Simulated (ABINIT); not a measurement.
# Band structure of NaH

NaH (space group Fm3̄m, No. 225), a = 4.773 Å. The bands below were calculated in ABINIT with the PBE functional (a plane-wave cutoff of 1034 eV). Dots are the computed points. Zero is the top of the valence band.

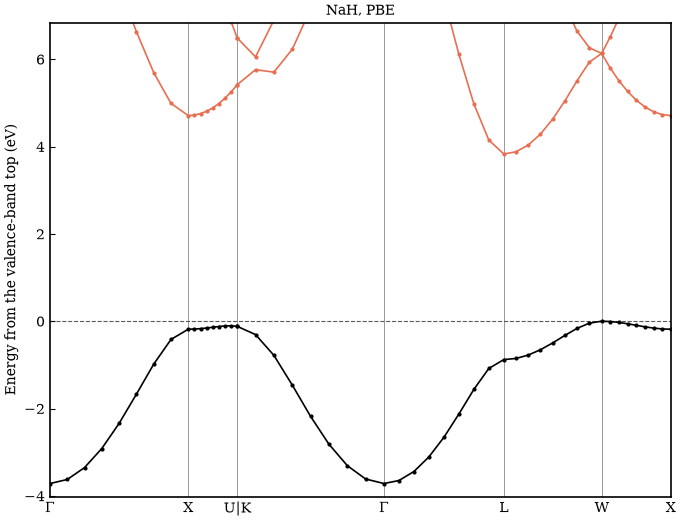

Along this path the valence-band top lies at W and the conduction-band bottom at L. The gap between them is 3.83 eV and indirect; the smallest vertical gap is 4.71 eV, at L. The uppermost valence band stands alone and spans 3.7 eV. PBE as a rule gives too small a gap, so the measured one is probably larger.

Measured cost of this study's runs, whether or not they are used above (ABINIT, PBE, NaH, 2 atoms, cutoff 38 Ha), all on 4 MPI ranks of Intel Xeon Platinum 8488C (Sapphire Rapids), shared host:

| run | k-mesh | wall time |
| --- | --- | --- |
| SCF | 8×8×8 | 6.3 s |
| bands | – | 5.2 s |

Each time is that of one step. Some steps read the files of earlier runs, which need not all be listed here.
